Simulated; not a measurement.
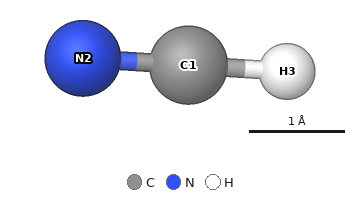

Figure 1. The input geometry (ball-and-stick view, seen at a tilt; atoms are numbered from 1 in the order of the input).

# CHN: single-point calculation

- system: CHN
- method: RKS B3LYP-D4/def2-TZVPPD

The geometry comes from this level: PBE0-D4/def2-TZVP.

Input file:
```yaml
crystal:
  periodic: [false, false, false]
  atoms:
    - {symbol: C, position_ang: [0.240035, -0.219753, 2.436023]}
    - {symbol: N, position_ang: [0.684817, -0.301723, 3.488575]}
    - {symbol: H, position_ang: [-0.174882, -0.143285, 1.454112]}
basis:
  gaussian: {orbitals: "def2-TZVPPD.json"}
hamiltonian: {xc: {name: B3LYP}, dispersion: d4}
```

Run as:
```bash
dft run in.yaml --threads 4 --pin off --events-out ev --progress --plain --max-ram 9574MiB
```

The program's output:
```
Functional definition: B3LYP
  name "B3LYP"
  cite "Stephens, Devlin, Chabalowski & Frisch, J. Phys. Chem. 98, 11623 (1994) doi:10.1021/j100096a001"
  cite "Becke, Phys. Rev. A 38, 3098 (1988) doi:10.1103/PhysRevA.38.3098"
  cite "Lee, Yang & Parr, Phys. Rev. B 37, 785 (1988) doi:10.1103/PhysRevB.37.785"
  cite "Vosko, Wilk & Nusair, Can. J. Phys. 58, 1200 (1980) doi:10.1139/p80-159"
  parameter a0 = 0.2
  parameter ax = 0.72
  parameter ac = 0.81
  exchange = (1 - a0 - ax)*slater_x + ax*b88_x + a0*exact_x
  correlation = (1 - ac)*vwn_rpa_c + ac*lyp_c
412 factors; their error is unknown
mean field evaluation 1: about -2539.4344 eV, gradient 4.4e1 eV
mean field evaluation 2: about -2531.2515 eV, gradient 7.2e1 eV
mean field evaluation 4: about -2543.2973 eV, gradient 2.2e0 eV
mean field evaluation 8: about -2543.3107 eV, gradient 2.5e-2 eV
mean field -2543.31072304 eV, -93.4649451538 hartree, gradient 2.7e-5 eV, S^2 0.000000; 0 other end points of the search recorded, 0 dependent functions left out
reference -2543.31090113 eV, -93.4649516987 hartree; 7, 7 occupied and 84, 84 virtual orbitals, 412 factors
Total energy: -2543.34092262 eV, -93.4660549680 hartree
```

Key numbers:

- outcome: converged
- total energy: −2543.3409 eV
- mean-field energy: −2543.3109 eV
- dispersion energy: −0.0300 eV
- SCF solution under orbital rotations: stable
- hardware: 4 threads of Arm Neoverse V2, 23 GiB of memory available, shared host
- peak memory: 0.49 GiB

The B3LYP-D4/def2-TZVPPD run behind this (3 atoms in its input) took 0.3 s (wall time) on 4 threads of Arm Neoverse V2. The machine was shared, so the time is rough. The program was a development build.
